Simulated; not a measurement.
# Ti2CBr2 (model structure): what the settings do to the optical spectrum

How far do the settings move the optical read-outs of Ti2CBr2 (model structure)? The structure is a model built here, which may or may not match a known phase.

Method: DFT, PBE, plane-wave PAW, default files, scalar-relativistic, independent-particle optical response without local fields.

## Step 1: The starting structure

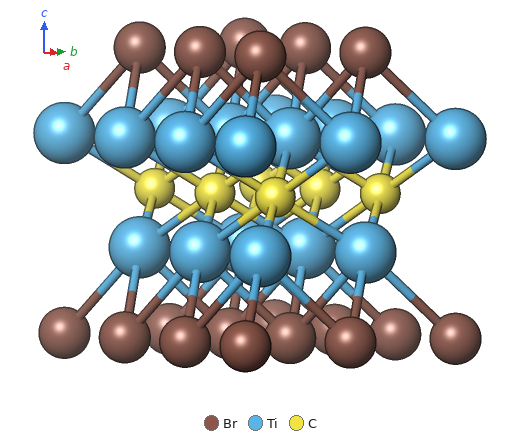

The starting structure, seen from the side, with the c axis up (bromine brown, titanium blue, carbon yellow). 3×2×1 cells are drawn. Bonds to atoms that aren't drawn are left out. Some periodic images of atoms are drawn too.

The cell holds 5 atoms: 2 Br, 2 Ti and 1 C. Cell: a = 3.408 Å, b = 3.408 Å, c = 35.498 Å, α = 90.0°, β = 90.0°, γ = 120.0°. All Cl replaced by Br in a single layer of Ti2CCl2. Vacuum lies along c. The height across the vacuum is the one that the program set for its solve, not the one typed.

## Step 2: Relaxation

Spectra hang on bond lengths, so the cell is first brought to its minimum.

This step: DFT, PBE, plane-wave PAW, default files, scalar-relativistic, relaxation.

File input.yaml:

```yaml
crystal:
  lattice:
    - [3.4084205, 0.0, 0.0]
    - [-1.70421025, 2.95177874, 0.0]
    - [0.0, 0.0, 21.54955126]
  atoms:
    - { symbol: Br, position: [0.0, 0.0, 0.36428425] }
    - { symbol: Br, position: [0.66666667, 0.33333333, 0.63571575] }
    - { symbol: Ti, position: [0.0, 0.0, 0.55321044] }
    - { symbol: Ti, position: [0.66666667, 0.33333333, 0.44678956] }
    - { symbol: C, position: [0.33333333, 0.66666667, 0.5] }
  periodic: [true, true, false]
kpoints:
  mp_grid: { grid: [9, 9, 1] }
scf:
  occupations: { method: fermi_dirac, width: 0.05 }
hamiltonian:
  xc: pbe
  pseudopotentials: { kind: paw }
output:
  forces: true
  stress: true
relax:
  f_tol: 0.02
  max_steps: 50
  cell: {}
```

The run is started by

```console
> dft run input.yaml --threads 4 --pin off --max-ram 8192MiB --backend cpu --events-out ev --progress --plain --runs-dir out
```

Numbers of over 12 decimals in the logs are rounded to 6 here.

The program printed:

```text
[...]
cell:  # Å, volume = 338.8895 Å³
    - [3.320160, 0.0, 0]
    - [-1.660080, 2.875343, 0]
    - [0, 0, 35.498454]
  atoms:
    - { symbol: Br, position: [4.810966401440585e-18, -1.295260200910554e-17, 0.221976] }
    - { symbol: Br, position: [0.666667, 0.333333, 0.385080] }
    - { symbol: Ti, position: [4.810966401440582e-18, -1.2952602009105538e-17, 0.333462] }
    - { symbol: Ti, position: [0.666667, 0.333333, 0.273594] }
    - { symbol: C, position: [0.333333, 0.666667, 0.303528] }
[key lines of the parts left out:]
SCF converged after 7 iterations
Free energy (F): -10822.165211 eV
Fermi energy:    -4.346779 eV
P = ½ c Tr σ = -0.0265 N/m
```

Wall time 13 s (4 threads of Intel Xeon Platinum 8375C at 2.90GHz (Ice Lake), shared host); peak memory 0.76 GiB.

With the open boundary the program solves in a cell lengthened to 35.5 Å along the normal; volumes below are of that cell.

Relaxation path:

```
step  energy less that of the first step (eV)  largest force component (eV/Å)  volume (Å³)
   1                                   0.0000                          1.8288       357.15
   2                                  -0.0190                          2.3596       348.77
   3                                  -0.2654                          0.2186       336.05
   4                                  -0.2742                          0.2735       339.36
   5                                  -0.2798                          0.0137       339.15
   6                                  -0.2799                          0.0023       338.89
  7*                                  -0.2782                          0.0022       338.89
```

Relaxation steps marked * repeat the geometry before them on a plane-wave basis chosen anew for their cell, so energy and pressure can jump there.

Forces are held to the 12 operations that the run works with; a distortion that breaks them can't arise in this run.

```
cell as run  before  after  change
      a (Å)   3.408  3.320  -2.6 %
      b (Å)   3.408  3.320  -2.6 %
```

The atoms that moved most (Å, along periodic axes as changes of fractional coordinates times the final cell, across vacuum about the mean position):

```
atom     dx     dy      dz  length
 Ti3  0.000  0.000  -0.084   0.084
 Ti4  0.000  0.000   0.084   0.084
 Br1  0.000  0.000   0.030   0.030
 Br2  0.000  0.000  -0.030   0.030
```

The relaxed structure:

```cif
data_structure
_symmetry_space_group_name_H-M 'P 1'
_symmetry_Int_Tables_number 1
_cell_length_a 3.3202
_cell_length_b 3.3202
_cell_length_c 35.4985
_cell_angle_alpha 90.000
_cell_angle_beta 90.000
_cell_angle_gamma 120.000
_cell_volume 338.89
loop_
_atom_site_label
_atom_site_type_symbol
_atom_site_fract_x
_atom_site_fract_y
_atom_site_fract_z
_atom_site_occupancy
Br1 Br 0.00000 0.00000 0.22198 1
Br2 Br 0.66667 0.33333 0.38508 1
Ti3 Ti 0.00000 0.00000 0.33346 1
Ti4 Ti 0.66667 0.33333 0.27359 1
C5 C 0.33333 0.66667 0.30353 1
```

The relaxation ends with a largest force component of 0.0022 eV/Å.

## Step 3: Spectrum

With the density converged, the vertical transitions are summed over the zone.

This step: DFT, PBE, plane-wave PAW, default files, scalar-relativistic, independent-particle optical response without local fields.

File input.yaml:

```yaml
crystal:
  lattice:
    - [3.3201599595, 0.0, 0.0]
    - [-1.6600799797, 2.8753428695, 0.0]
    - [0.0, 0.0, 20.79]
  atoms:
    - { symbol: Br, position: [0.0, 0.0, 0.3607517786] }
    - { symbol: Br, position: [0.6666666667, 0.3333333333, 0.6392482214] }
    - { symbol: Ti, position: [0.0, 0.0, 0.5511123647] }
    - { symbol: Ti, position: [0.6666666667, 0.3333333333, 0.4488876353] }
    - { symbol: C, position: [0.3333333333, 0.6666666667, 0.5] }
kpoints:
  mp_grid: { grid: [12, 12, 1] }
scf:
  occupations: { method: fermi_dirac, width: 0.05 }
hamiltonian:
  xc: pbe
  pseudopotentials: { kind: paw }
output:
  optics:
    e_range: [0, 20]
    de: 0.05
    sigma: 0.05
    drude_damping: 0.1
    nscf_kmesh: { grid: [18, 18, 1] }
    bands: { spectra_wanted_up_to: 20 }
```

The program printed:

```text
[...]
Crystal: 5 atoms, lattice volume = 198.474 Å³
Basis set: ecut = 420 eV, 3921 PW (Γ)
Bands: 26, of which v1, the nominal top of the filled ones, is band 21 counted from 1 (20 counted from 0)
[...]
k-points: 19 of 144
[...]
SCF 1 converged in 11 iterations: F = -10822.159822 eV  dr2 = 2.25e-13
[...]
SCF converged after 11 iterations
Free energy (F): -10822.159822 eV
[...]
Fermi energy:    2.016852 eV
[...]
(head of the table of spectra)
# intraband_term = drude
# n_periodic_directions = 2
# eps1_interband_at_0(xx yy zz xy xz yz) = 49.235670 49.235670 5.360360 0.000000 -0.000000 -0.000000
# eps1_interband_at_0_completed(xx yy zz) = 49.247445 49.247445 5.371499
# k_sum = mesh_cells
# eps2_relative_error = 0.0013
# drude_weight_relative_error = 0.0035
# eps1_interband_at_0_relative_error = 0.0058
# f_sum_interband_n_eff(xx yy zz) = 31.250271 31.250271 31.805280
# f_sum_interband_n_eff_momentum_only(xx yy zz) = 27.701228 27.701228 28.145312
# fermi_ev = 2.037130
# fermi_mp_grid = 18 18 1
# fermi_mp_shift = 0 0 0
# occupation_method = fermi_dirac
# smearing_width_ev = 5e-2
# drude_damping_ev = 1e-1
# drude_plasma_energy_squared_ev2(xx yy zz xy xz yz) = 3.103420 3.103420 0.000000 -0.000000 0.000000 0.000000
# drude_plasma_energy_ev(xx yy zz) = 1.761653 1.761653 0.000000
# f_sum_intraband_n_eff(xx yy zz) = 0.446713 0.446713 0.000000
# f_sum_n_eff(xx yy zz) = 31.696984 31.696984 31.805280 of n_electrons = 42.000000
```

The job ended after 43 s (4 threads; peak memory 1.5 GiB).

Numbers from this step:

```
strongest absorbance peak                           : 4.502 eV
peak absorbance                                     : 27.33 %
bands summed                                        : 103
spectra valid up to                                 : 27.37 eV
program's estimate of the k-sum error in Im epsilon : 0.13 %
electrons in the f-sum                              : 31.70
```

The absorbance of the free sheet, E ∥ x or y has structure finer than the step of the table below, so its rows give means over 1 eV, whole bins alone (the curve runs from 0.3 to 20 eV). Peaks (eV: height): 0.6: 18.4, 4.5: 27.3, 5.5: 20.4, 6.8: 17.8, 7.1: 16.3, 10.9: 25.2, 12.6: 17.3.

Table of absorbance of the free sheet, E ∥ x or y by photon energy; means over each step:

```
photon energy (eV)  absorbance of the free sheet, E ∥ x or y (%)
                 1                                          6.49
                 2                                          3.56
                 3                                          4.95
                 4                                          13.8
                 5                                          16.8
                 6                                          11.0
                 7                                          11.5
                 8                                          11.9
                 9                                          12.1
                10                                          20.5
                11                                          19.8
                12                                          14.9
                13                                          14.3
                14                                          11.4
                15                                          10.1
                16                                          8.73
                17                                          6.86
                18                                          5.70
                19                                          4.38
```

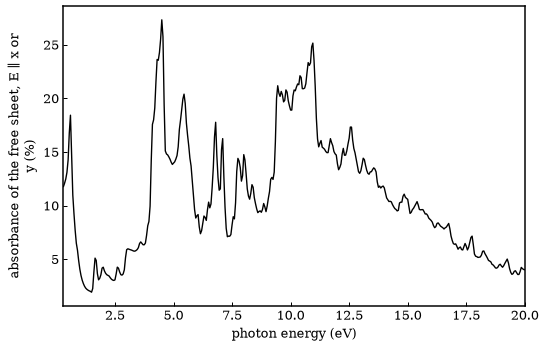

Absorbance of the free sheet, E ∥ x or y against photon energy.

## Step 4: Sum at the mesh points, 17×17×1

Without k·p interpolation the sum runs over the mesh points alone, as most programs do it; it is cheaper and noisier.

input.yaml, as its differences from that of step 3:

```diff
@@ -24,3 +24,4 @@
     drude_damping: 0.1
-    nscf_kmesh: { grid: [18, 18, 1] }
+    nscf_kmesh: { grid: [17, 17, 1] }
+    kdotp_interpolation: "off"
     bands: { spectra_wanted_up_to: 20 }
```

The program printed:

```text
[...]
Crystal: 5 atoms, lattice volume = 198.474 Å³
Basis set: ecut = 420 eV, 3921 PW (Γ)
Bands: 26, of which v1, the nominal top of the filled ones, is band 21 counted from 1 (20 counted from 0)
[...]
k-points: 19 of 144
[...]
SCF 1 converged in 11 iterations: F = -10822.159822 eV  dr2 = 2.25e-13
[...]
SCF converged after 11 iterations
Free energy (F): -10822.159822 eV
[...]
Fermi energy:    2.016852 eV
[...]
(head of the table of spectra)
# intraband_term = drude
# n_periodic_directions = 2
[...]
# eps1_interband_at_0_completed(xx yy zz) = 73.104422 73.104422 5.371512
# k_sum = mesh_points (output.optics.kdotp_interpolation: off)
# f_sum_interband_n_eff(xx yy zz) = 31.253082 31.253082 31.804679
# f_sum_interband_n_eff_momentum_only(xx yy zz) = 27.706315 27.706315 28.146976
# fermi_ev = 2.023812
# fermi_mp_grid = 17 17 1
# fermi_mp_shift = 0 0 0
# occupation_method = fermi_dirac
# smearing_width_ev = 5e-2
# intraband_participation_number = 51.130706 of 289 mesh points
# intraband_mesh_spread = 1.120050
# drude_damping_ev = 1e-1
[...]
# drude_plasma_energy_ev(xx yy zz) = 1.353635 1.353635 0.000000
# intraband_mesh_error_estimate(xx yy zz lowest highest) = -0.374029 -0.374029 none -0.374029 -0.374029
# f_sum_intraband_n_eff(xx yy zz) = 0.263750 0.263750 0.000000
# f_sum_n_eff(xx yy zz) = 31.516831 31.516831 31.804679 of n_electrons = 42.000000
```

Run time: 14 s. Hardware: 4 threads; peak memory 0.92 GiB; 52 s of CPU time.

Read-outs, printed or worked out from the files:

- spectra valid up to: 27.53 eV
- electrons in the f-sum: 31.52

The sum runs over mesh points 0.13 Å⁻¹ apart with no interpolation, so peaks are partly noise of the mesh, and the Drude plasma energy, a sum over the Fermi surface, isn't converged.

The absorbance of the free sheet has structure finer than the step of the table below, so its rows give means over 1 eV, whole bins alone (the curve runs from 0.3 to 20 eV). Peaks (eV: height): base run 0.6: 18.4, 4.5: 27.3, 5.5: 20.4, 6.8: 17.8, 7.1: 16.3, 10.9: 25.2, 12.6: 17.3; sum at the mesh points, 17×17×1 0.4: 27.8, 4.5: 26.7, 9.7: 27.0, 10.1: 22.8, 10.4: 27.6, 10.9: 25.8, 11.3: 21.2.

The runs together. Table of absorbance of the free sheet by photon energy; means over each step:

```
photon energy (eV)  base run (%)  sum at the mesh points, 17×17×1 (%)
                 1          6.49                                 5.80
                 2          3.56                                 3.53
                 3          4.95                                 4.85
                 4          13.8                                 13.8
                 5          16.8                                 16.8
                 6          11.0                                 11.1
                 7          11.5                                 11.3
                 8          11.9                                 12.0
                 9          12.1                                 11.8
                10          20.5                                 20.8
                11          19.8                                 19.7
                12          14.9                                 14.6
                13          14.3                                 13.8
                14          11.4                                 11.9
                15          10.1                                 9.61
                16          8.73                                 8.87
                17          6.86                                 6.99
                18          5.70                                 5.66
                19          4.38                                 4.33
```

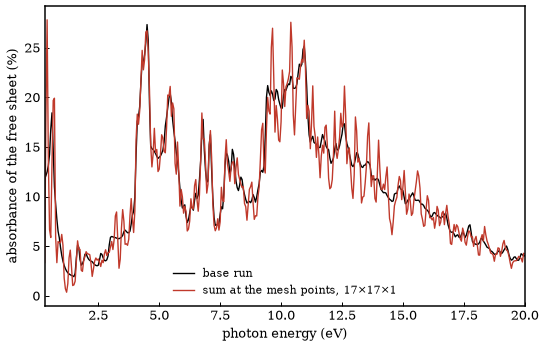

Absorbance of the free sheet, plotted against photon energy.

## Step 5: Settings drawn wide

A run with unusual but legal settings.

input.yaml, as its differences from that of step 4:

```diff
@@ -11,2 +11,3 @@
     - { symbol: C, position: [0.3333333333, 0.6666666667, 0.5] }
+  symmetry: { detect: false }
 kpoints:
@@ -14,3 +15,4 @@
 scf:
-  occupations: { method: fermi_dirac, width: 0.05 }
+  occupations: { method: tetrahedron }
+  initial_density: { chi_scale: 0.1 }
 hamiltonian:
@@ -24,4 +26,3 @@
     drude_damping: 0.1
-    nscf_kmesh: { grid: [17, 17, 1] }
-    kdotp_interpolation: "off"
+    nscf_kmesh: { grid: [18, 18, 1] }
     bands: { spectra_wanted_up_to: 20 }
```

The program printed:

```text
[...]
Crystal: 5 atoms, lattice volume = 198.474 Å³
Basis set: ecut = 420 eV, 3921 PW (Γ)
Bands: 26, of which v1, the nominal top of the filled ones, is band 21 counted from 1 (20 counted from 0)
[...]
k-points: 74 of 144 (time reversal used)
[...]
SCF 1 converged in 23 iterations: F = -10822.155220 eV  dr2 = 4.76e-12
[...]
SCF converged after 23 iterations
[...]
Free energy (F): -10822.155220 eV
[...]
Fermi energy:    2.017817 eV
[...]
(head of the table of spectra)
# intraband_term = absent (no smearing gave the fillings)
# f_sum_interband_n_eff(xx yy zz) = 31.381710 31.381716 31.720275
# f_sum_interband_n_eff_momentum_only(xx yy zz) = 27.832474 27.832481 28.071992
# n_electrons = 42.000000
# n_bands = 100
# n_bands_set_by = photon_energy
# valid_up_to_ev = 26.340953
# evaluated_top_ev = 87.600000
# all_electron_strengths = true
# band_completion = not_completed (unsmeared_fillings)
```

The job ended after 81 s (4 threads; peak memory 1.8 GiB).

## Step 6: One more variant

In this try the input is made faulty on purpose, to show what that does.

input.yaml, as its differences from that of step 5:

```diff
@@ -11,3 +11,2 @@
     - { symbol: C, position: [0.3333333333, 0.6666666667, 0.5] }
-  symmetry: { detect: false }
 kpoints:
@@ -15,4 +14,4 @@
 scf:
-  occupations: { method: tetrahedron }
-  initial_density: { chi_scale: 0.1 }
+  occupations: { method: fermi_dirac, width: 0.05 }
+  max_iter: 60
 hamiltonian:
@@ -24,3 +23,3 @@
     de: 0.05
-    sigma: 0.05
+    sigma: 1.5
     drude_damping: 0.1
```

The program printed:

```text
[...]
Crystal: 5 atoms, lattice volume = 198.474 Å³
Basis set: ecut = 420 eV, 3921 PW (Γ)
Bands: 26, of which v1, the nominal top of the filled ones, is band 21 counted from 1 (20 counted from 0)
Symmetry: 12 space group operations
[...]
k-points: 19 of 144
[...]
SCF iter   1: F=—  HF=-10822.188356 eV  |F-HF|=—  |Δ(HF+E_count)|=         —  Δρ=3.61e-3  dr2=2.05e-1  ethr=1.77e-3  ⟨swp⟩=7.8  Hψ=2603  notcnv=0
[...]
SCF iter  11: F=-10822.159822 eV  HF=-10822.159822 eV  |F-HF|=1.09e-11  |Δ(HF+E_count)|=  1.27e-11  Δρ=1.19e-8  dr2=2.25e-13  ethr=1.00e-12  ⟨swp⟩=4.3  Hψ=1413  notcnv=0
SCF 1 converged in 11 iterations: F = -10822.159822 eV  dr2 = 2.25e-13
[...]
NSCF: frozen V_eff on 37 k-points
WARN: output.optics: on 2 of the rows wanted, those up to 20.000 eV, the energy-loss function is not bounded in the bands left out, and is left empty along some axis. In full: what the bands over the 120 summed would add to eps1, eps2 and the energy-loss function is held between a lower and an upper bound (5 Lanczos steps). eps1, eps2 and their loss function (loss_summed_bands) are given on every row as the summed ba [...]
SCF converged after 11 iterations
Free energy (F): -10822.159822 eV
[...]
Internal energy: -10822.144090 eV  (E = F + TS)
E sigma→0 (E₀):  -10822.151956 eV
Entropy (-TS):   -0.015732 eV (-3.146 meV/atom)
Fermi energy:    2.016852 eV
[...]
--- Band table (eV; the first three rows and the last of 19) ---
  k-point 0: bands = [... 17 lower, -0.0601, 0.7417, 0.7417, 1.8431, 1.8431, 2.7016, 3.6798, 3.6798, ... 1 higher]
  k-point 1: bands = [... 17 lower, -0.1374, 0.1742, 0.5328, 1.8267, 2.0087, 2.7444, 3.5295, 3.6891, ... 1 higher]
  k-point 2: bands = [... 17 lower, -0.7063, -0.3524, 0.1551, 1.5651, 2.3246, 2.8141, 3.3413, 3.7149, ... 1 higher]
  k-point 18: bands = [... 17 lower, -1.5939, -1.5939, -0.4081, 2.4136, 2.7027, 2.7027, 3.9456, 4.0142, ... 1 higher]
```

Elapsed: 48 s, on 4 threads; peak memory 1.5 GiB.

The run finished. A setting was moved off its sound value on purpose, so it serves as a test and not as the result.

The fault put into the input: lines several electronvolts wide (output.optics.sigma = 1.5).

The cure is to go back to the base run's input.

The strongest peak, at 4.50 eV before, now lies at 10.7 eV, at about the same cost. The lines are 1.5 eV wide here and 0.05 eV there, which moves peaks by itself.

The absorbance of the free sheet has structure finer than the step of the table below, so its rows give means over 1 eV, whole bins alone (the curve runs from 0.3 to 20 eV). Peaks (eV: height): sound run 0.6: 18.4, 4.5: 27.3, 5.5: 20.4, 6.8: 17.8, 7.1: 16.3, 10.9: 25.2, 12.6: 17.3; this run 5.2: 14.9, 10.7: 18.5.

The runs together. Absorbance of the free sheet against photon energy; means over each step:

```
photon energy (eV)  sound run (%)  this run (%)
                 1           6.49          4.62
                 2           3.56          7.03
                 3           4.95          7.89
                 4           13.8          11.6
                 5           16.8          14.6
                 6           11.0          14.0
                 7           11.5          12.5
                 8           11.9          12.5
                 9           12.1          14.7
                10           20.5          17.6
                11           19.8          18.3
                12           14.9          16.5
                13           14.3          14.2
                14           11.4          12.1
                15           10.1          10.3
                16           8.73          8.78
                17           6.86          7.25
                18           5.70          5.84
                19           4.38          4.72
```

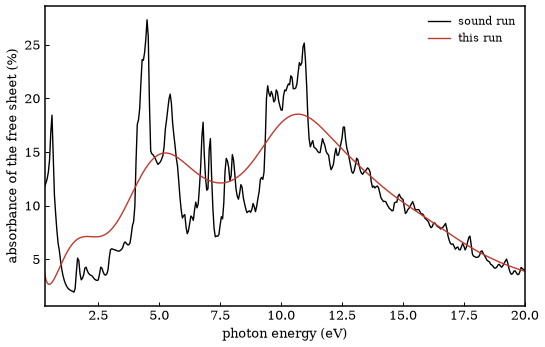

Absorbance of the free sheet, plotted against photon energy.

(Continued in part 2 of 2.)

[Logs are printed without paths, hosts, clocks, repeated set-up lines and the standing remarks that a program may print on its own settings, such as how far it seeks lower states.]

[Hosts, paths, dates, database ids (printed as entryN), source tags and the programs' standing remarks are cut or masked in the printed files.]
